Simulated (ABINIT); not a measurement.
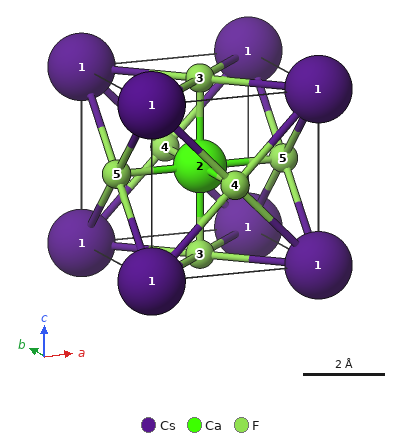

Figure 1. The structure as given in the input (ball-and-stick view of the cell of the calculation, seen slightly off an axis; atoms are numbered from 1 in the order of the input). An atom can appear more than once, as a periodic image.

Dielectric calculation, with input and output: CsCaF₃ (part 1 of 2)

- system: CsCaF₃ (5 atoms in the cell)
- method: Kohn-Sham DFT of a periodic cell, LDA, PseudoDojo NC SR LDA v0.4.1 standard, no spin polarisation (ABINIT 10.8.3)

The structure derives from a Materials Project entry.

Input file:
```
ndtset 3

pp_dirpath "./"
pseudos "Cs.upf, Ca.upf, F.upf"

acell 3*1.0
rprim
     8.5425655846     0.0000000000     0.0000000000
     0.0000000000     8.5425655846     0.0000000000
     0.0000000000     0.0000000000     8.5425655846
ntypat 3
znucl 55 20 9
natom 5
typat 1 2 3 3 3
xred
            0.0            0.0            0.0
            1/2            1/2            1/2
            1/2            1/2            0.0
            1/2            0.0            1/2
            0.0            1/2            1/2

ecut 952.398519 eV

ngkpt 4 4 4
nshiftk 1
shiftk 0.5 0.5 0.5

ixc 7

nband 20
occopt 1

nstep 80
diemac 6.0

prteig 0
prtebands 0
prtwf 0
prtden 0
prtpot 0

kptopt1 1
tolvrs1 1.0e-15
prtwf1 1

iscf2 -3
rfelfd2 2
rfdir2 1 1 1
getwfk2 1
kptopt2 2
nqpt2 1
qpt2 0.0 0.0 0.0
tolwfr2 1.0e-18
prtwf2 1

rfelfd3 3
rfdir3 1 1 1
getwfk3 1
getddk3 2
kptopt3 2
nqpt3 1
qpt3 0.0 0.0 0.0
tolvrs3 1.0e-10
```

File mrgddb.in:
```
merged_DDB
CsCaF3
2
runo_DS1_DDB
runo_DS3_DDB
```

File anaddb.abi:
```
ddb_filepath "merged_DDB"
output_file "anaddb.abo"
outdata_prefix "ana"
asr 1
chneut 1
dipdip 1
dieflag 2
enunit 0
```

Machine: 1 thread of Intel Xeon (Granite Rapids), 128 GiB of memory available, shared host.

Command:
```bash
abinit run.abi > log 2>&1
mrgddb < mrgddb.in > mrgddb.log 2>&1
anaddb anaddb.abi > anaddb.log 2>&1
```

Log:
```
.Version 10.8.3 of ABINIT
 DATASET    1 : space group Pm -3 m (#221); Bravais cP (primitive cubic)
================================================================================
 Values of the parameters that define the memory need for DATASET  1.
     intxc =       0    ionmov =       0      iscf =       7    lmnmax =       8
     lnmax =       8     mgfft =      48  mpssoang =       4    mqgrid =    3001
     natom =       5  nloc_mem =       1    nspden =       1   nspinor =       1
    nsppol =       1      nsym =      48    n1xccc =    2501    ntypat =       3
    occopt =       1   xclevel =       1
       mpw =        6172          nfft =      110592          nkpt =           4
================================================================================
================================================================================

 DATASET    2 : space group Pm -3 m (#221); Bravais cP (primitive cubic)
================================================================================
 Values of the parameters that define the memory need for DATASET  2 (RF).
     intxc =       0      iscf =      -3    lmnmax =       8     lnmax =       8
     mgfft =      48  mpssoang =       4    mqgrid =    3001     natom =       5
  nloc_mem =       1    nspden =       1   nspinor =       1    nsppol =       1
      nsym =      48    n1xccc =    2501    ntypat =       3    occopt =       1
   xclevel =       1
      nfft =      110592          nkpt =          32
================================================================================
================================================================================

 DATASET    3 : space group Pm -3 m (#221); Bravais cP (primitive cubic)
================================================================================
 Values of the parameters that define the memory need for DATASET  3 (RF).
     intxc =       0      iscf =       7    lmnmax =       8     lnmax =       8
     mgfft =      48  mpssoang =       4    mqgrid =    3001     natom =       5
  nloc_mem =       1    nspden =       1   nspinor =       1    nsppol =       1
      nsym =      48    n1xccc =    2501    ntypat =       3    occopt =       1
   xclevel =       1
      nfft =      110592          nkpt =          32
================================================================================
================================================================================

--------------------------------------------------------------------------------
------------- Echo of variables that govern the present computation ------------
--------------------------------------------------------------------------------
 -outvars: echo values of preprocessed input variables --------
            acell      1.0000000000E+00  1.0000000000E+00  1.0000000000E+00 Bohr
              amu      1.32905430E+02  4.00780000E+01  1.89984032E+01
           diemac      6.00000000E+00
             ecut      3.50000000E+01 Hartree
           getddk1          0
           getddk2          0
           getddk3          2
           getwfk1          0
           getwfk2          1
           getwfk3          1
             iscf1          7
             iscf2         -3
             iscf3          7
              ixc           7
           jdtset        1    2    3
           kptopt1          1
           kptopt2          2
           kptopt3          2
         kptrlatt        4    0    0      0    4    0      0    0    4
          kptrlen      3.41702623E+01
            natom           5
            nband1         20
            nband2         20
            nband3         20
           ndtset           3
            ngfft          48      48      48
             nkpt1          4
             nkpt2         32
             nkpt3         32
             nqpt1          0
             nqpt2          1
             nqpt3          1
            nstep          80
             nsym          48
           ntypat           3
        optdriver1          0
        optdriver2          1
        optdriver3          1
           prtden           0
        prtebands           0
           prteig           0
            prtwf1          1
            prtwf2          1
            prtwf3          0
           rfelfd1          0
           rfelfd2          2
           rfelfd3          3
            rprim      8.5425655846E+00  0.0000000000E+00  0.0000000000E+00
                       0.0000000000E+00  8.5425655846E+00  0.0000000000E+00
                       0.0000000000E+00  0.0000000000E+00  8.5425655846E+00
           shiftk      5.00000000E-01  5.00000000E-01  5.00000000E-01
          spgroup         221
           tolvrs1     1.00000000E-15
           tolvrs2     0.00000000E+00
           tolvrs3     1.00000000E-10
           tolwfr1     0.00000000E+00
           tolwfr2     1.00000000E-18
           tolwfr3     0.00000000E+00
            typat      1  2  3  3  3
           xangst      0.0000000000E+00  0.0000000000E+00  0.0000000000E+00
                       2.2602655135E+00  2.2602655135E+00  2.2602655135E+00
                       2.2602655135E+00  2.2602655135E+00  0.0000000000E+00
                       2.2602655135E+00  0.0000000000E+00  2.2602655135E+00
                       0.0000000000E+00  2.2602655135E+00  2.2602655135E+00
            xcart      0.0000000000E+00  0.0000000000E+00  0.0000000000E+00
                       4.2712827923E+00  4.2712827923E+00  4.2712827923E+00
                       4.2712827923E+00  4.2712827923E+00  0.0000000000E+00
                       4.2712827923E+00  0.0000000000E+00  4.2712827923E+00
                       0.0000000000E+00  4.2712827923E+00  4.2712827923E+00
             xred      0.0000000000E+00  0.0000000000E+00  0.0000000000E+00
                       5.0000000000E-01  5.0000000000E-01  5.0000000000E-01
                       5.0000000000E-01  5.0000000000E-01  0.0000000000E+00
                       5.0000000000E-01  0.0000000000E+00  5.0000000000E-01
                       0.0000000000E+00  5.0000000000E-01  5.0000000000E-01
            znucl       55.00000   20.00000    9.00000

================================================================================

 chkinp: Checking input parameters for consistency, jdtset=   1.

 chkinp: Checking input parameters for consistency, jdtset=   2.

 chkinp: Checking input parameters for consistency, jdtset=   3.

================================================================================
== DATASET  1 ==================================================================

--- !DatasetInfo
iteration_state: {dtset: 1, }
dimensions: {natom: 5, nkpt: 4, mband: 20, nsppol: 1, nspinor: 1, nspden: 1, mpw: 6172, }
cutoff_energies: {ecut:  35.0, pawecutdg:  -1.0, }
electrons: {nelect:   4.00000000E+01, charge:   0.00000000E+00, occopt:   1.00000000E+00, tsmear:   1.00000000E-02, }
meta: {optdriver: 0, ionmov: 0, optcell: 0, iscf: 7, paral_kgb: 0, }
...

 Exchange-correlation functional for the present dataset will be:
  LDA: Perdew-Wang 92 LSD fit to Ceperley-Alder data - ixc=7
  J.P.Perdew and Y.Wang, PRB 45, 13244 (1992)

 Real(R)+Recip(G) space primitive vectors, cartesian coordinates (Bohr,Bohr^-1):
 R(1)=  8.5425656  0.0000000  0.0000000  G(1)=  0.1170609  0.0000000  0.0000000
 R(2)=  0.0000000  8.5425656  0.0000000  G(2)=  0.0000000  0.1170609  0.0000000
 R(3)=  0.0000000  0.0000000  8.5425656  G(3)=  0.0000000  0.0000000  0.1170609
 Unit cell volume ucvol=  6.2339737E+02 bohr^3
 Angles (23,13,12)=  9.00000000E+01  9.00000000E+01  9.00000000E+01 degrees

 getcut: wavevector=  0.0000  0.0000  0.0000  ngfft=  48  48  48
         ecut(hartree)=     35.000   => boxcut(ratio)=   2.10986

--- Pseudopotential description ------------------------------------------------
- pspini: atom type   1  psp file is ./Cs.upf
  55.00000   9.00000  201201                  znucl, zion, pspdat
12 -1012 3 -1 2328                            pspcod,pspxc,lmax,lloc,mmax
     nproj     2     2     2     2

- pspini: atom type   2  psp file is ./Ca.upf
  20.00000  10.00000  180309                  znucl, zion, pspdat
12 -1012 2 -1 1724                            pspcod,pspxc,lmax,lloc,mmax
     nproj     2     2     2     0

- pspini: atom type   3  psp file is ./F.upf
   9.00000   7.00000  201202                  znucl, zion, pspdat
12 -1012 2 -1 824                             pspcod,pspxc,lmax,lloc,mmax
     nproj     2     2     1     0

   1.96155627E+03                                ecore*ucvol(ha*bohr**3)
--------------------------------------------------------------------------------

================================================================================

--- !BeginCycle
iteration_state: {dtset: 1, }
solver: {iscf: 7, nstep: 80, nline: 4, wfoptalg: 0, }
tolerances: {tolvrs: 1.00E-15, }
...

     iter   Etot(hartree)      deltaE(h)  residm     vres2
 ETOT  1  -135.91353816897    -1.359E+02 2.449E-01 3.871E+02
 ETOT  2  -136.21198349485    -2.984E-01 1.642E-04 4.446E+01
 ETOT  3  -136.21827432648    -6.291E-03 4.570E-04 5.632E+01
 ETOT  4  -136.23203978403    -1.377E-02 2.395E-04 6.320E+00
 ETOT  5  -136.23347464266    -1.435E-03 1.859E-05 1.325E+00
 ETOT  6  -136.23390002264    -4.254E-04 6.069E-06 6.025E-04
 ETOT  7  -136.23390099997    -9.773E-07 3.349E-08 9.344E-04
 ETOT  8  -136.23390108151    -8.153E-08 5.734E-09 3.222E-04
 ETOT  9  -136.23390117050    -8.899E-08 1.197E-09 1.544E-05
 ETOT 10  -136.23390117504    -4.540E-09 5.472E-11 1.783E-07
 ETOT 11  -136.23390117505    -1.265E-11 2.396E-12 1.775E-08
 ETOT 12  -136.23390117507    -1.876E-11 1.039E-13 1.040E-10
 ETOT 13  -136.23390117507     2.643E-12 1.065E-15 3.561E-12
 ETOT 14  -136.23390117506     3.894E-12 1.989E-17 3.459E-13
 ETOT 15  -136.23390117506     3.865E-12 8.137E-19 5.557E-14
 ETOT 16  -136.23390117506    -5.116E-13 4.554E-19 3.617E-16

 At SCF step   16       vres2   =  3.62E-16 < tolvrs=  1.00E-15 =>converged.

 Cartesian components of stress tensor (hartree/bohr^3)
  sigma(1 1)=  1.88654200E-04  sigma(3 2)=  0.00000000E+00
  sigma(2 2)=  1.88654200E-04  sigma(3 1)=  0.00000000E+00
  sigma(3 3)=  1.88654200E-04  sigma(2 1)=  0.00000000E+00

--- !ResultsGS
iteration_state: {dtset: 1, }
comment   : Summary of ground state results
lattice_vectors:
- [  8.5425656,   0.0000000,   0.0000000, ]
- [  0.0000000,   8.5425656,   0.0000000, ]
- [  0.0000000,   0.0000000,   8.5425656, ]
lattice_lengths: [   8.54257,    8.54257,    8.54257, ]
lattice_angles: [ 90.000,  90.000,  90.000, ] # degrees, (23, 13, 12)
lattice_volume:   6.2339737E+02
convergence: {deltae: -5.116E-13, res2:  3.617E-16, residm:  4.554E-19, diffor: null, }
etotal    :  -1.36233901E+02
entropy   :   0.00000000E+00
fermie    :   4.11560528E-03
cartesian_stress_tensor: # hartree/bohr^3
- [  1.88654200E-04,   0.00000000E+00,   0.00000000E+00, ]
- [  0.00000000E+00,   1.88654200E-04,   0.00000000E+00, ]
- [  0.00000000E+00,   0.00000000E+00,   1.88654200E-04, ]
pressure_GPa:  -5.5504E+00
xred      :
- [  0.0000E+00,   0.0000E+00,   0.0000E+00, Cs]
- [  5.0000E-01,   5.0000E-01,   5.0000E-01, Ca]
- [  5.0000E-01,   5.0000E-01,   0.0000E+00,  F]
- [  5.0000E-01,   0.0000E+00,   5.0000E-01,  F]
- [  0.0000E+00,   5.0000E-01,   5.0000E-01,  F]
cartesian_forces: # hartree/bohr
- [ -0.00000000E+00,  -0.00000000E+00,  -0.00000000E+00, ]
- [ -0.00000000E+00,  -0.00000000E+00,  -0.00000000E+00, ]
- [ -0.00000000E+00,  -0.00000000E+00,  -0.00000000E+00, ]
- [ -0.00000000E+00,  -0.00000000E+00,  -0.00000000E+00, ]
- [ -0.00000000E+00,  -0.00000000E+00,  -0.00000000E+00, ]
force_length_stats: {min:   0.00000000E+00, max:   0.00000000E+00, mean:   0.00000000E+00, }
...

 Integrated electronic density in atomic spheres:
 ------------------------------------------------
 Atom  Sphere_radius  Integrated_density
    1        2.00000          4.52748145
    2        2.00000          7.61396654
    3        2.00000          7.02280733
    4        2.00000          7.02280733
    5        2.00000          7.02280733
================================================================================

 ----iterations are completed or convergence reached----

 Mean square residual over all n,k,spin=   12.368E-20; max=  45.537E-20
 reduced coordinates (array xred) for    5 atoms
       0.000000000000      0.000000000000      0.000000000000
       0.500000000000      0.500000000000      0.500000000000
       0.500000000000      0.500000000000      0.000000000000
       0.500000000000      0.000000000000      0.500000000000
       0.000000000000      0.500000000000      0.500000000000
 rms dE/dt=  0.0000E+00; max dE/dt=  0.0000E+00; dE/dt below (all hartree)
    1       0.000000000000      0.000000000000      0.000000000000
    2       0.000000000000      0.000000000000      0.000000000000
    3       0.000000000000      0.000000000000      0.000000000000
    4       0.000000000000      0.000000000000      0.000000000000
    5       0.000000000000      0.000000000000      0.000000000000

 cartesian coordinates (angstrom) at end:
    1      0.00000000000000     0.00000000000000     0.00000000000000
    2      2.26026551347390     2.26026551347390     2.26026551347390
    3      2.26026551347390     2.26026551347390     0.00000000000000
    4      2.26026551347390     0.00000000000000     2.26026551347390
    5      0.00000000000000     2.26026551347390     2.26026551347390

 cartesian forces (hartree/bohr) at end:
    1     -0.00000000000000    -0.00000000000000    -0.00000000000000
    2     -0.00000000000000    -0.00000000000000    -0.00000000000000
    3     -0.00000000000000    -0.00000000000000    -0.00000000000000
    4     -0.00000000000000    -0.00000000000000    -0.00000000000000
    5     -0.00000000000000    -0.00000000000000    -0.00000000000000
 frms,max,avg= 0.0000000E+00 0.0000000E+00   0.000E+00  0.000E+00  0.000E+00 h/b

 cartesian forces (eV/Angstrom) at end:
    1     -0.00000000000000    -0.00000000000000    -0.00000000000000
    2     -0.00000000000000    -0.00000000000000    -0.00000000000000
    3     -0.00000000000000    -0.00000000000000    -0.00000000000000
    4     -0.00000000000000    -0.00000000000000    -0.00000000000000
    5     -0.00000000000000    -0.00000000000000    -0.00000000000000
 frms,max,avg= 0.0000000E+00 0.0000000E+00   0.000E+00  0.000E+00  0.000E+00 e/A
 length scales=  1.000000000000  1.000000000000  1.000000000000 bohr
              =  0.529177210544  0.529177210544  0.529177210544 angstroms
 Fermi (or HOMO) energy (hartree) =   0.00412   Average Vxc (hartree)=  -0.36151
 Eigenvalues (hartree) for nkpt=   4  k points:
 kpt#   1, nband= 20, wtk=  0.12500, kpt=  0.1250  0.1250  0.1250 (reduced coord)
  -1.28642   -0.68718   -0.68062   -0.68062   -0.62474   -0.59755   -0.59729   -0.59729
  -0.14650   -0.14650   -0.14206   -0.02631   -0.02047   -0.02047   -0.01291   -0.01291
  -0.00831   -0.00681    0.00254    0.00254
 prteigrs : prtvol=0 or 1, do not print more k-points.

--- !EnergyTerms
iteration_state     : {dtset: 1, }
comment             : Components of total free energy in Hartree
kinetic             :  6.68532823104889E+01
hartree             :  3.81922512782584E+01
xc                  : -3.04542008532956E+01
Ewald energy        : -8.81894361960467E+01
psp_core            :  3.14655846433468E+00
local_psp           : -1.24210952951829E+02
non_local_psp       : -1.57140322696847E+00
total_energy        : -1.36233901175058E+02
total_energy_eV     : -3.70711330467131E+03
band_energy         : -1.26883924930139E+01
...

 Cartesian components of stress tensor (hartree/bohr^3)
  sigma(1 1)=  1.88654200E-04  sigma(3 2)=  0.00000000E+00
  sigma(2 2)=  1.88654200E-04  sigma(3 1)=  0.00000000E+00
  sigma(3 3)=  1.88654200E-04  sigma(2 1)=  0.00000000E+00

-Cartesian components of stress tensor (GPa)         [Pressure= -5.5504E+00 GPa]
- sigma(1 1)=  5.55039818E+00  sigma(3 2)=  0.00000000E+00
- sigma(2 2)=  5.55039818E+00  sigma(3 1)=  0.00000000E+00
- sigma(3 3)=  5.55039818E+00  sigma(2 1)=  0.00000000E+00
```
